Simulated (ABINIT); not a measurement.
# Band structure of BaTe

BaTe, cubic, space group Fm3̄m (No. 225), with a = 6.986 Å. The plot shows bands calculated in ABINIT with the PBE functional (a plane-wave cutoff of 925 eV). Dots are the computed points. Zero is the top of the valence band.

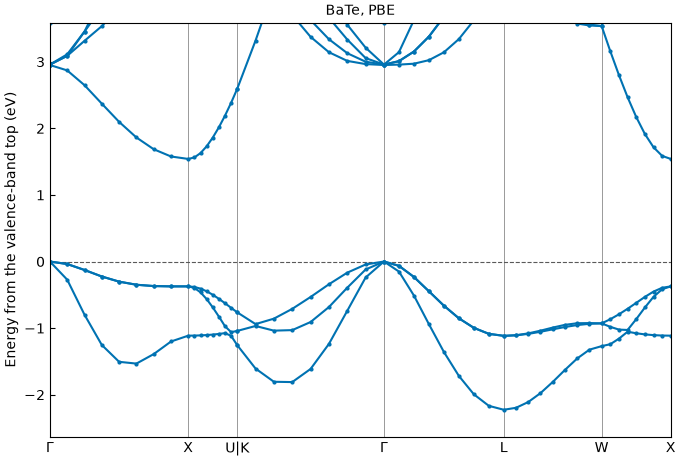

**Where on the path is the highest filled state?** At Γ.

**Where does the lowest empty state lie?** At X.

**Is the gap on this path direct, and how large is it?** Indirect, 1.54 eV; the smallest vertical gap is 1.91 eV.

PBE as a rule gives too small a gap, so the measured one is probably larger. Spin–orbit coupling is left out; with Te in the crystal it would split and shift some of these bands, gaps included.

Wall times in the study that this comes from, which may hold more runs than are used here (ABINIT, PBE, BaTe, 2 atoms, cutoff 34 Ha), all on 1 thread of Intel Xeon Platinum 8488C (Sapphire Rapids), shared host:

| run | k-mesh | wall time |
| --- | --- | --- |
| SCF | 6×6×6 | 50 s |
| bands | – | 76 s |

Each time is that of one step. Some steps read the files of earlier runs, which need not all be listed here.
